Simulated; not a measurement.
# ²³Na MAS spectrum of paramagnetic Na₆MnCl₈ at two spinning rates

Na₆MnCl₈, cubic, space group Fm3̄m (No. 225). Each Mn ion has spin 5/2; the little of its spin density that sits at the other nuclei shifts their NMR lines. That density was computed with r²SCAN, relaxed atoms and all moments parallel, and scaled down to the polarisation that a field gives above the ordering temperature, as S(S + 1)/(T − θ), with θ set to zero, which leaves the size of the shifts rough. The spread of the sidebands comes from the dipole fields of the ions. The spectra are drawn for 9.4 T (105.9 MHz) and 330 K, with lines of a set width; real ones are often much broader and then run together.

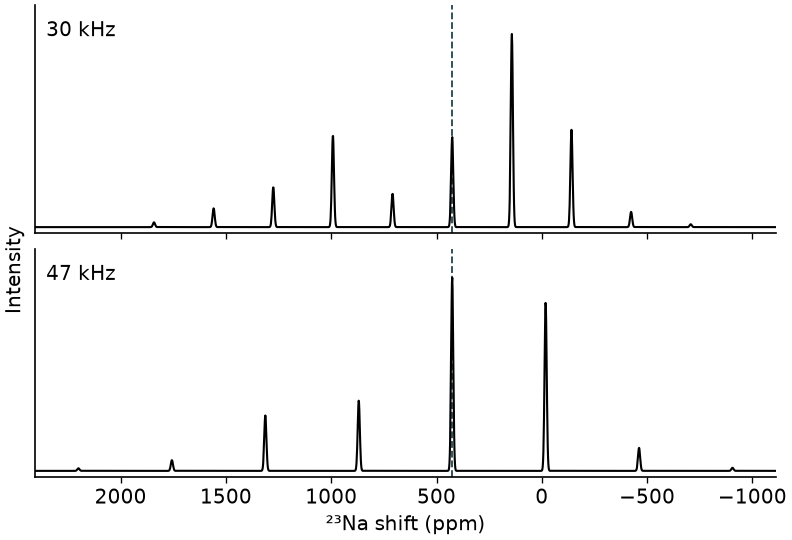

The isotropic line stands at 425 ppm (dashed) in both spectra. All others are sidebands, 283 ppm apart at 30 kHz and 444 ppm at 47 kHz, so they move when the rate changes and give themselves away. At 30 kHz a sideband is even stronger than the isotropic line. Orbital shifts and those from an anisotropic g aren't included. Quadrupolar couplings are left out too.

Cost of the run (SCF and fields at the nuclei, r2SCAN, spin-polarised, Na6MnCl8, 15 atoms, k-mesh 3×3×3, cutoff 500 eV): 16 s of wall time on 4 threads of Arm Neoverse V2, shared host.
